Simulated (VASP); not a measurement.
# Atomic motion in the optical modes of NbAs₂

NbAs₂ in the monoclinic space group C2/m, with a = 9.339 Å, b = 3.362 Å, c = 7.772 Å and β = 119.4°. Drawn are two of the zone-centre modes. The arrows give direction and relative size of each atom's displacement. Modes computed with PBEsol in VASP (10 × 10 × 10 k-points), at the computed lattice constants.

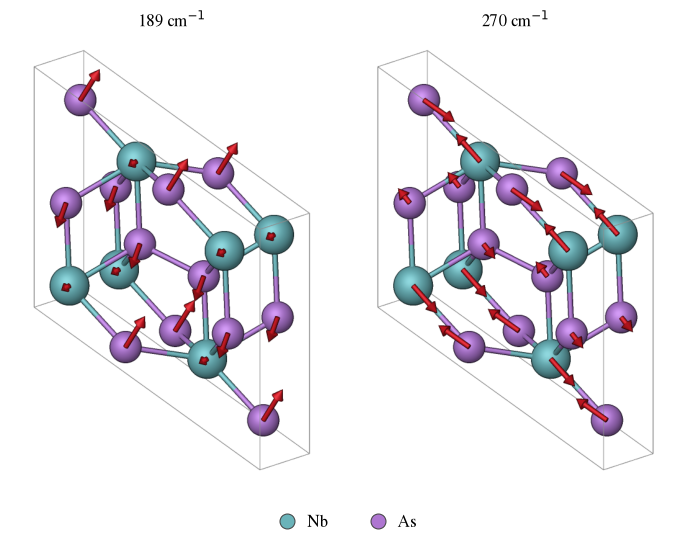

- The mode at 189 cm⁻¹: As has 94 % of the kinetic energy.
- The mode at 270 cm⁻¹: As has 53 % of the kinetic energy.

Cost of the run (VASP, finite displacements, PBEsol, NbAs2, 6 atoms, k-mesh 10×10×10, cutoff 450 eV): 11 min of wall time on 8 MPI ranks of AMD EPYC 9R45 (Zen 5), shared host.
